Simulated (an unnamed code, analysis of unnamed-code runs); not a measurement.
# V_O (site 2) in monolayer VBiO4: energy, spin and levels

Question: what does V_O (site 2) cost in monolayer VBiO4, which spin state does it take, and where do its states lie against the vacuum level? Model: a cell of 48 host atoms with 1 O taken out, with vacuum above and below.

Calculated with the unnamed code; plane-wave PAW DFT, PBE; supercells relaxed in a periodic cell with vacuum, the primitive cell and the final single points with the Coulomb interaction cut along the normal.

## Step 1: The starting structure

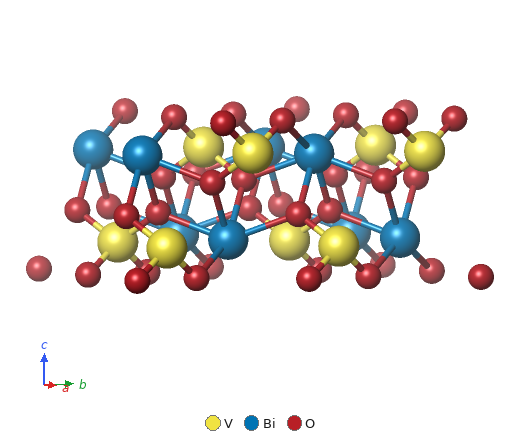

The starting structure, seen from the side, with the c axis up (vanadium yellow, bismuth blue, oxygen red). Bonds to atoms that aren't drawn are left out. Some periodic images of atoms are drawn too.

The cell holds 47 atoms: 8 V, 8 Bi and 31 O. Cell: a = 9.889 Å, b = 10.779 Å, c = 36.000 Å, α = 90.0°, β = 90.0°, γ = 88.9°. It derives from VBiO4 (VBiO4 monolayer (from C2/c)), repeated 2×2×1. Vacuum lies along c. Nearest the centre at fractional (0.576, 0.392, 0.435): V36 at 1.66 Å, Bi28 at 2.52 Å, O24 at 2.74 Å, O5 at 2.78 Å, O41 at 2.82 Å, O33 at 2.97 Å, O12 at 3.44 Å, O29 at 3.47 Å.

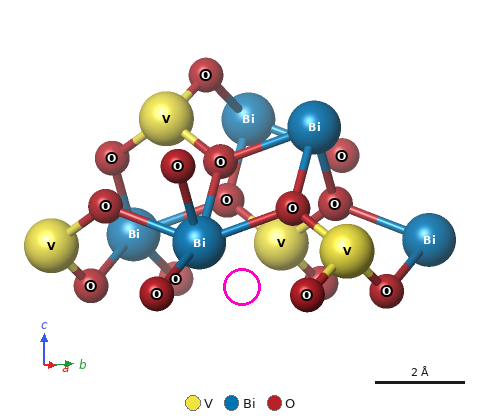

The atoms within 5 Å of the centre. A ring marks the centre wherever it is empty.

Coordinates:

```xyz
47
Lattice="9.8879 0.1304 0.0000 0.0649 10.7786 0.0000 0.0000 0.0000 36.0000" Properties=species:S:1:pos:R:3
V     0.0000    0.0000   16.5852
V     4.9602    2.7598   19.4148
Bi    2.4720    0.0326   19.2809
Bi    2.4882    2.7273   16.7191
O     3.6808    4.5706   17.5107
O     1.2956    0.8839   17.5107
O     4.2178    3.9124   20.3580
O     0.7586    1.5421   20.3580
O     1.3118    3.5786   18.4893
O     3.6646    1.8759   18.4893
O     0.7748    4.2367   15.6420
O     4.2016    1.2178   15.6420
V     0.0324    5.3893   16.5852
V     4.9926    8.1492   19.4148
Bi    2.5044    5.4219   19.2809
Bi    2.5206    8.1166   16.7191
O     3.7132    9.9599   17.5107
O     1.3280    6.2732   17.5107
O     4.2503    9.3017   20.3580
O     0.7910    6.9314   20.3580
O     1.3443    8.9679   18.4893
O     3.6970    7.2652   18.4893
O     0.8072    9.6260   15.6420
O     4.2340    6.6071   15.6420
V     4.9439    0.0652   16.5852
V     9.9041    2.8250   19.4148
Bi    7.4159    0.0978   19.2809
Bi    7.4321    2.7924   16.7191
O     8.6247    4.6358   17.5107
O     6.2395    0.9491   17.5107
O     9.1618    3.9776   20.3580
O     5.7025    1.6073   20.3580
O     6.2558    3.6438   18.4893
O     8.6085    1.9411   18.4893
O     9.1455    1.2830   15.6420
V     4.9764    5.4545   16.5852
V     9.9365    8.2143   19.4148
Bi    7.4484    5.4871   19.2809
Bi    7.4646    8.1818   16.7191
O     8.6572   10.0251   17.5107
O     6.2720    6.3384   17.5107
O     9.1942    9.3669   20.3580
O     5.7349    6.9966   20.3580
O     6.2882    9.0331   18.4893
O     8.6409    7.3304   18.4893
O     5.7512    9.6912   15.6420
O     9.1780    6.6723   15.6420
```

The cell's shortest repeat is 9.9 Å.

## Step 2: The perfect sheet

One layer is cut from the bulk crystal and relaxed, atoms and in-plane cell, with the Coulomb interaction cut along the normal so that the layer doesn't feel its images.

Contents of cell/input.yaml:

```yaml
crystal:
  lattice:
    - [5.0898, 0.0, 0.0]
    - [-0.035079, 5.193382, 0.0]
    - [0.0, 0.0, 28.662504]
  atoms:
    - { symbol: V, position: [0.0, 0.0, 0.4510279] }
    - { symbol: V, position: [1.0, 0.5, 0.5489721] }
    - { symbol: Bi, position: [0.5, 0.0, 0.5475438] }
    - { symbol: Bi, position: [0.5, 0.5, 0.4524562] }
    - { symbol: O, position: [0.7423, 0.8535, 0.4829414] }
    - { symbol: O, position: [0.2577, 0.1465, 0.4829414] }
    - { symbol: O, position: [0.869, 0.7394, 0.5813346] }
    - { symbol: O, position: [0.131, 0.2606, 0.5813346] }
    - { symbol: O, position: [0.2577, 0.6465, 0.5170586] }
    - { symbol: O, position: [0.7423, 0.3535, 0.5170586] }
    - { symbol: O, position: [0.131, 0.7606, 0.4186654] }
    - { symbol: O, position: [0.869, 0.2394, 0.4186654] }
  periodic: [true, true, false]
basis:
  ecutwfc: 420
  xc_grid: 2
hamiltonian:
  xc: pbe
kpoints:
  mp_grid: { grid: [7, 7, 1] }
scf:
  occupations: { method: fermi_dirac, width: 0.02 }
  max_iter: 100
relax:
  f_tol: 0.005
  max_steps: 60
  cell: {}
output:
  forces: true
checkpoint:
  write: "../cell.run"
  compress: false
  write_wavefunctions: false
  write_every: 100000
```

The run is started by

```console
$ dft run input.yaml --threads 4 --pin off --max-ram 9420MiB --backend cpu --events-out ev --progress --plain --runs-dir out
```

Numbers of over 12 decimals in the logs are rounded to 6 here.

The program printed:

```text
[... repeated set-up lines and file paths are left out, and long positions are rounded to six places ...]
Warning: crystal.periodic: the lattice vector that does not repeat stood 0.000° off the slab's normal, 28.663 Å along it as the deck builds it. [...]
crystal.periodic: the lattice vector that does not repeat stood 0.000° off the slab's normal, 28.663 Å along it as the deck builds it. [...]
Engine: dft, aarch64-unknown-linux-gnu
Pseudopotentials: kind: paw
Pseudopotential: V, paw, valence charge 13, recommended cutoff 420 eV (normal), V.paw
Pseudopotential: Bi, paw, valence charge 15, recommended cutoff 420 eV (normal), Bi.paw
Pseudopotential: O, paw, valence charge 6, recommended cutoff 420 eV (normal), O.paw
Functional definition: PBE
  parameter kappa = 0.804
  parameter beta = 0.066725
  exchange = pbe_x(kappa = kappa, mu = beta*pi^2/3)
  correlation = pbe_c(beta = beta)
Crystal: 12 atoms, lattice volume = 875.603 Å³
Basis set: ecut = 420 eV, 17119 PW (Γ), exchange–correlation on 72×72×450 points (8 copies of the dense FFT grid, shifted against one another)
Bands: 64, of which v1, the nominal top of the filled ones, is band 52 counted from 1 (51 counted from 0)
Symmetry: 4 space group operations
Space group: P2/c (ITA 13), of the structure as read, at distance tolerance 9.6e-5 Å
k-points: 25 of 49
Non-local potential: V, projectors of the file, l = 0: 3, l = 1: 2, l = 2: 3, l = 3: 1
Non-local potential: Bi, projectors of the file, l = 0: 2, l = 1: 2, l = 2: 2, l = 3: 2
Non-local potential: O, projectors of the file, l = 0: 2, l = 1: 2, l = 2: 1
PAW form: soft (Blöchl's): semilocal exchange-correlation on the pseudo side does not see the compensation charge
PAW one-centre angular grid: V, 590 points (default); XC on 64 Gauss nodes
PAW one-centre angular grid: Bi, 590 points (default); XC on 64 Gauss nodes
PAW one-centre angular grid: O, 110 points (default); XC on 64 Gauss nodes
Initial density: superposition of atomic densities (neutral atoms: chi_scale 0, normalization atom), corrected by the library's trained network
Initial wavefunctions: pseudopotential atomic-orbital guess
Functional: x = pbe(κ = 0.804, μ = 0.219515), c = pbe(β = 0.066725)
SCF iter   1: F=—  HF=-35160.115148 eV  |F-HF|=—  |Δ(HF+E_count)|=         —  Δρ=2.27e-3  dr2=4.88e-2  ethr=1.77e-3  ⟨swp⟩=10.2  Hψ=8448  notcnv=0  defer=6
preconditioner: auto → Resta (q_TF=auto, 1.913 Å⁻¹)  ε∞=1.7  [insulator: Δε(μ)=2.793 eV  Ē_g=13.867 eV  σ=0.020 eV  W_gap=1.00  n_scr=116 (ndim 8)  ℏωp=11.8 eV  f_vac=0.780  D(μ)=0.00/eV (n_scr^D=0)  ε∞_Penn≈1.7  vacuum switching on, ρ_ref=1.4e-2 e/Å³]
[...]
basis re-selected at this cell: Δ(F+E_penalty+E_count) = -1.212e-3 eV, ΔP = +0.003 N/m vs the last step (what re-selecting the basis moved, of the pressure what is left beyond the Pulay correction that the steps carried, after the strain that the cell walked [...]
SCF converged after 8 iterations
Free energy (F): -35160.474055 eV
Harris-Foulkes:  -35160.474055 eV  (|F-HF|=2.92e-9)
Internal energy: -35160.474055 eV  (E = F + TS)
E sigma→0 (E₀):  -35160.474055 eV
Fermi energy:    -6.095833 eV
--- Per-component energies (eV) ---
  E_band       = -2322.316801
  E_kinetic    = 2665.863773
  E_local      = -246261.749700  (includes V_loc(G=0)·N_el)
  E_nonlocal   = 1412.586132
  E_hartree    = 121237.209495
  E_xc         = -1151.955275
  E_vxc        = -1368.830734  (∫ρ·V_xc dr)
  E_paw        = -24809.552847  (= ΣΔE_a)
  E_vpaw       = -1244.624254  (= ΣTr[D̂ρ^β])
  E_aug_tail   = 0.019026  (compensation charges beyond the density's cutoff)
  E_ewald      = 111747.105341
  E_smearing   = -0.000000  (= −TS)
  E_closure    = 0.000000  (closes the sum)
  Σ components = -35160.474055   (vs F -35160.474055, Δ=0.00e0)
--- Forces (eV/Å), atoms counted from 1 ---
  atom   1  V      0.00000000     0.00000000    -0.00318705
  atom   2  V      0.00000000     0.00000000     0.00318705
  atom   3  Bi    -0.00000000     0.00000000    -0.00058816
  atom   4  Bi     0.00000000     0.00000000     0.00058816
  atom   5  O     -0.00081248    -0.00077216     0.00110377
  atom   6  O      0.00081248     0.00077216     0.00110377
  atom   7  O      0.00060071    -0.00054026    -0.00032114
  atom   8  O     -0.00060071     0.00054026    -0.00032114
  atom   9  O      0.00081248     0.00077216    -0.00110377
  atom  10  O     -0.00081248    -0.00077216    -0.00110377
  atom  11  O     -0.00060071     0.00054026     0.00032114
  atom  12  O      0.00060071    -0.00054026     0.00032114
  max |Σ_I F_I| component: 1.08e-19 eV/Å
--- 2D stress c σ (N/m, compression-positive) ---
       -0.008895       0.005369       0.000000
        0.005369       0.018261       0.000000
        0.000000       0.000000       0.000000
  P = ½ c Tr σ = 0.0047 N/m
--- Relaxed structure (14 steps of the walk, 13 accepted, 2 SCFs on fresh bases) ---
  F+E_penalty+E_count = -35160.47405481 eV   max|allowed force component| = 3.187e-3 eV/Å   (the final SCF, on the basis selected at the relaxed cell)
  cell:  # Å, volume = 882.5275 Å³
    - [4.943942, 0.065189, 0.0]
    - [0.032441, 5.389312, 0.0]
    - [0.0, 0.0, 33.125013]
  atoms:
    - { symbol: V, position: [1.0599660791294681e-19, 4.410184133144121e-19, 0.389931] }
    - { symbol: V, position: [1.0, 0.500000, 0.475352] }
    - { symbol: Bi, position: [0.5, 1.734723475976807e-18, 0.471310] }
    - { symbol: Bi, position: [0.500000, 0.500000, 0.393972] }
    - { symbol: O, position: [0.738996, 0.839141, 0.417871] }
    - { symbol: O, position: [0.261004, 0.160859, 0.417871] }
    - { symbol: O, position: [0.848432, 0.715699, 0.503825] }
    - { symbol: O, position: [0.151568, 0.284301, 0.503825] }
    - { symbol: O, position: [0.261004, 0.660859, 0.447412] }
    - { symbol: O, position: [0.738996, 0.339141, 0.447412] }
    - { symbol: O, position: [0.151568, 0.784301, 0.361458] }
    - { symbol: O, position: [0.848432, 0.215699, 0.361458] }
```

Run time: 4.9 min. Hardware: 4 threads of Arm Neoverse V2, shared host; peak memory 2.2 GiB; 19 min of CPU time.

The in-plane vectors went from 5.090 and 5.194 Å, as in the bulk, to 4.944 and 5.389 Å; the layer is 4.72 Å thick between its outer atoms.

## Step 3: Does the sheet stay flat and symmetric?

The defect-free supercell is relaxed from atoms displaced by 0.08 Å at random. A buckling or a charge-density wave of the sheet itself would otherwise be counted to the defect.

Contents of pristine.relax/input.yaml:

```yaml
crystal:
  lattice:
    - [9.8878837298, 0.1303770055, 0.0]
    - [0.0648828088, 10.7786239431, 0.0]
    - [0.0, 0.0, 17.0]
  atoms:
    - { symbol: V, position: [0.0, 0.0, 0.4167771298] }
    - { symbol: V, position: [0.5, 0.25, 0.5832228702] }
    - { symbol: Bi, position: [0.25, 0.0, 0.5753477136] }
    - { symbol: Bi, position: [0.25, 0.25, 0.4246522864] }
[... 38 atom lines left out ...]
    - { symbol: O, position: [0.9242162339, 0.8578493129, 0.6387032102] }
    - { symbol: O, position: [0.5757837661, 0.6421506871, 0.6387032102] }
    - { symbol: O, position: [0.6305018672, 0.8304293291, 0.5287803277] }
    - { symbol: O, position: [0.8694981328, 0.6695706709, 0.5287803277] }
    - { symbol: O, position: [0.5757837661, 0.8921506871, 0.3612967898] }
    - { symbol: O, position: [0.9242162339, 0.6078493129, 0.3612967898] }
basis:
  ecutwfc: 420
  xc_grid: 2
hamiltonian:
  xc: pbe
kpoints:
  mp_grid: { grid: [1, 1, 1] }
scf:
  occupations: { method: fermi_dirac, width: 0.01 }
  max_iter: 100
output:
  forces: true
relax:
  f_tol: 0.015
  max_steps: 100
  random_displacement: { amplitude: 0.08, seed: 1404 }
```

The program printed:

```text
[...]
Crystal: 48 atoms, lattice volume = 1811.678 Å³
Basis set: ecut = 420 eV, 35393 PW (Γ), exchange–correlation on 144×150×240 points (8 copies of the dense FFT grid, shifted against one another)
Bands: 256, of which v1, the nominal top of the filled ones, is band 208 counted from 1 (207 counted from 0)
Symmetry: 1 space group operations
k-points: 1
[...]
SCF iter   1: F=—  HF=-140638.752935 eV  |F-HF|=—  |Δ(HF+E_count)|=         —  Δρ=3.52e-3  dr2=2.85e-1  ethr=1.77e-3  ⟨swp⟩=7.0  Hψ=1074  notcnv=0  defer=32
[...]
SCF iter   9: F=-140638.734237 eV  HF=-140638.734234 eV  |F-HF|=2.96e-6  |Δ(HF+E_count)|=   2.41e-6  Δρ=1.65e-5  dr2=3.70e-6  ethr=1.35e-9  ⟨swp⟩=3.0  Hψ=875  notcnv=0
SCF 1 converged in 9 iterations: F = -140638.734237 eV  dr2 = 3.70e-6
[...]
- { symbol: O, position: [0.075225, 0.392805, 0.361257] }
    - { symbol: O, position: [0.425196, 0.109173, 0.361286] }
    - { symbol: V, position: [0.000172, 0.500911, 0.416689] }
    - { symbol: V, position: [0.500098, 0.750921, 0.583016] }
    - { symbol: Bi, position: [0.250142, 0.500868, 0.575256] }
    - { symbol: Bi, position: [0.250144, 0.750853, 0.424457] }
[...]
- { symbol: V, position: [0.500231, 0.000956, 0.416673] }
    - { symbol: V, position: [1.000177, 0.250929, 0.583023] }
    - { symbol: Bi, position: [0.750136, 0.000862, 0.575325] }
    - { symbol: Bi, position: [0.750101, 0.250834, 0.424537] }
[...]
- { symbol: V, position: [0.500041, 0.501111, 0.416696] }
    - { symbol: V, position: [1.000109, 0.750998, 0.583077] }
    - { symbol: Bi, position: [0.750229, 0.500845, 0.575249] }
    - { symbol: Bi, position: [0.750247, 0.750889, 0.424511] }
[...]
- { symbol: O, position: [0.630996, 0.831206, 0.528603] }
    - { symbol: O, position: [0.869454, 0.670616, 0.528537] }
    - { symbol: O, position: [0.575427, 0.892873, 0.361282] }
    - { symbol: O, position: [0.925045, 0.609122, 0.361339] }
[key lines of the parts left out:]
SCF converged after 9 iterations
Free energy (F): -140641.858465 eV
Fermi energy:    -0.691485 eV
```

Wall time 56 s (4 threads); peak memory 1.8 GiB.

At the zone centre alone the symmetric supercell lies within 1 meV an atom of the primitive cell's dense mesh.

It ends 0.002 eV below the symmetric cell, so the symmetric sheet is kept as the host.

## Step 4: Band edges against the vacuum level

With the interaction cut along the normal, the potential far from the sheet is the zero of energy, so band edges and defect states of different cells share one scale, as long as a cell has no dipole along the normal.

Contents of host/input.yaml:

```yaml
crystal:
  lattice:
    - [4.9439418649, 0.0651885027, 0.0]
    - [0.0324414044, 5.3893119716, 0.0]
    - [0.0, 0.0, 36.0]
  atoms:
    - { symbol: V, position: [0.0, 0.0, 0.4607003113] }
    - { symbol: V, position: [1.0, 0.5, 0.5392996887] }
    - { symbol: Bi, position: [0.5, 0.0, 0.5355808647] }
    - { symbol: Bi, position: [0.5, 0.5, 0.4644191353] }
    - { symbol: O, position: [0.7389962656, 0.8391413417, 0.4864092897] }
    - { symbol: O, position: [0.2610037344, 0.1608586583, 0.4864092897] }
    - { symbol: O, position: [0.8484324679, 0.7156986257, 0.5654987381] }
    - { symbol: O, position: [0.1515675321, 0.2843013743, 0.5654987381] }
    - { symbol: O, position: [0.2610037344, 0.6608586583, 0.5135907103] }
    - { symbol: O, position: [0.7389962656, 0.3391413417, 0.5135907103] }
    - { symbol: O, position: [0.1515675321, 0.7843013743, 0.4345012619] }
    - { symbol: O, position: [0.8484324679, 0.2156986257, 0.4345012619] }
  periodic: [true, true, false]
basis:
  ecutwfc: 420
  xc_grid: 2
hamiltonian:
  xc: pbe
kpoints:
  mp_grid: { grid: [2, 2, 1] }
  band_path: { path: [VBM, CBM], npoints: 1 }
scf:
  occupations: { method: fixed }
  max_iter: 100
output:
  forces: true
  eigenvalues: true
  write_potential: true
  volumetric_format: npy
```

The program printed:

```text
[...]
Crystal: 12 atoms, lattice volume = 959.124 Å³
Basis set: ecut = 420 eV, 18703 PW (Γ), exchange–correlation on 72×80×486 points (8 copies of the dense FFT grid, shifted against one another)
Bands: 64, of which v1, the nominal top of the filled ones, is band 52 counted from 1 (51 counted from 0)
Symmetry: 4 space group operations
[...]
k-points: 4
[...]
SCF iter   1: F=—  HF=-35160.466223 eV  |F-HF|=—  |Δ(HF+E_count)|=         —  Δρ=2.47e-3  dr2=7.43e-2  ethr=1.77e-3  ⟨swp⟩=7.2  Hψ=1210  notcnv=0  defer=40
[...]
SCF iter   9: F=-35160.463628 eV  HF=-35160.463628 eV  |F-HF|=9.74e-9  |Δ(HF+E_count)|=   2.42e-7  Δρ=2.42e-6  dr2=3.43e-8  ethr=9.62e-11  ⟨swp⟩=28.8  Hψ=3134  notcnv=0
SCF 1 converged in 9 iterations: F = -35160.463628 eV  dr2 = 3.43e-8
[...]
NSCF: frozen V_eff on 20 k-points
[...]
WARN: The output density's exchange-correlation potential varies sharply where the density is thin. Do not read a vacuum level from v_tot or v_xc, or from such a field of the output density. [...]
SCF converged after 9 iterations
Free energy (F): -35160.463628 eV
[...]
Internal energy: -35160.463628 eV  (E = F + TS)
E sigma→0 (E₀):  -35160.463628 eV
Fermi energy:    -7.418510 eV
[...]
--- Forces (eV/Å), atoms counted from 1 ---
  atom   1  V      0.00000000    -0.00000000    -0.08880252
  atom   2  V      0.00000000     0.00000000     0.08880252
  atom   3  Bi    -0.00000000     0.00000000     0.01516560
  atom   4  Bi    -0.00000000     0.00000000    -0.01516560
  atom   5  O     -0.03017711    -0.00931419     0.02430335
  atom   6  O      0.03017711     0.00931419     0.02430335
  atom   7  O      0.02851355    -0.01753591    -0.03468797
  atom   8  O     -0.02851355     0.01753591    -0.03468797
  atom   9  O      0.03017711     0.00931419    -0.02430335
  atom  10  O     -0.03017711    -0.00931419    -0.02430335
  atom  11  O     -0.02851355     0.01753591     0.03468797
  atom  12  O      0.02851355    -0.01753591     0.03468797
  max |Σ_I F_I| component: 1.73e-17 eV/Å
--- Band table (eV) ---
[...]
[... further k-points left out ...]
```

Wall time 52 s (4 threads); peak memory 1.8 GiB.

The band edges were searched for over the zone, on the density of this mesh. The valence top lies 7.42 eV and the conduction bottom 4.82 eV below the vacuum level: a gap of 2.60 eV.

[end of part 1 of 3]

[Logs are printed without paths, hosts, clocks, repeated set-up lines and the standing remarks that a program may print on its own settings, such as how far it seeks lower states.]

[Hosts, paths, dates, database ids (printed as entryN), source tags and the programs' standing remarks are cut or masked in the printed files.]

[Maps of the electrostatic potential energy from the unnamed code leave out the sawtooth potential of an applied field or a dipole correction, so their vacuum need not be flat.]
